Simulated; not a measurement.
# Neighbours in CuAu₃, shell by shell

CuAu₃ in the cubic space group Pm3̄m, with a = 3.927 Å. This is the relaxed structure, by PBEsol with D3(BJ) dispersion.

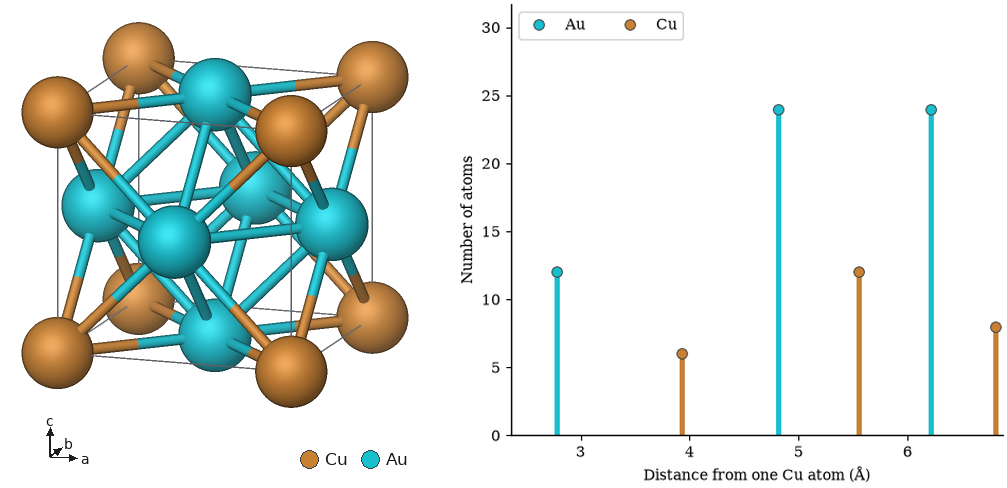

Counting outward from one Cu, the atoms come in shells: 12 Au at 2.78 Å, 6 Cu at 3.93 Å, 24 Au at 4.81 Å and 12 Cu at 5.55 Å. A pair distribution function has its peaks at these distances, each broadened by the atoms' motion. The nearest other Cu atoms lie 3.93 Å away, 1.41 times as far as the first shell.

| distance (Å) | element | atoms |
| --- | --- | --- |
| 2.777 | Au | 12 |
| 3.927 | Cu | 6 |
| 4.810 | Au | 24 |
| 5.554 | Cu | 12 |
| 6.209 | Au | 24 |
| 6.802 | Cu | 8 |

Run time: 14 s on 4 threads of Arm Neoverse V1, shared host (cell relaxation, PBEsol+D3(BJ), CuAu3, 4 atoms, k-mesh 10×10×10, cutoff 420 eV).
